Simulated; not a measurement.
# Vibrational modes of BaIr₂P₂

BaIr₂P₂, tetragonal, space group I4/mmm (No. 139), with a = 3.913 Å and c = 12.415 Å. Drawn are three of the zone-centre modes. The arrows give direction and relative size of each atom's displacement. Modes computed with LDA by linear response (a plane-wave cutoff of 420 eV and 12 × 12 × 12 k-points), at the computed lattice constants.

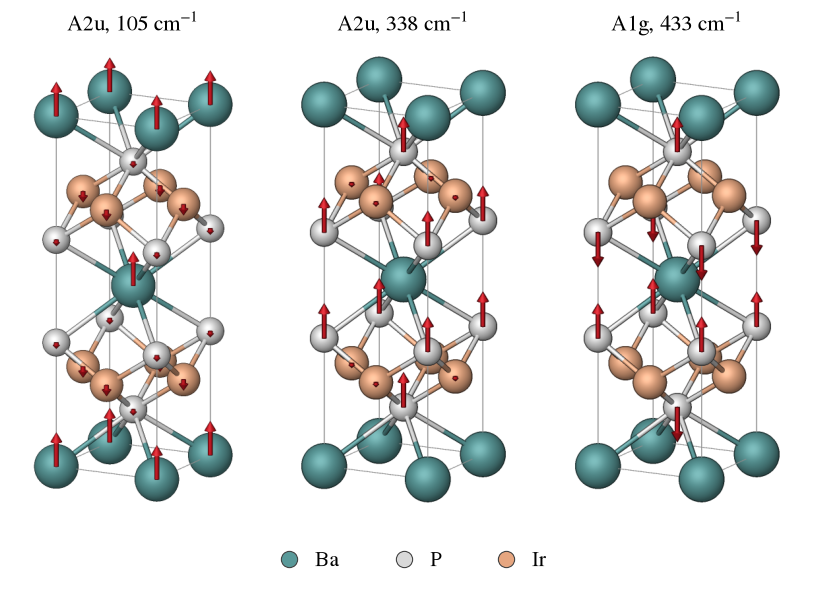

The A2u mode at 105 cm⁻¹: Ba has 76 % of the kinetic energy. The A2u mode at 338 cm⁻¹: P has 88 % of the kinetic energy. The A1g mode at 433 cm⁻¹: only P atoms move.

The run (DFPT phonons, LDA, BaP2Ir2, 5 atoms, k-mesh 12×12×12, cutoff 420 eV) took 6.6 s on 1 × NVIDIA GB200 with 16 threads of Arm Neoverse V2, shared host.
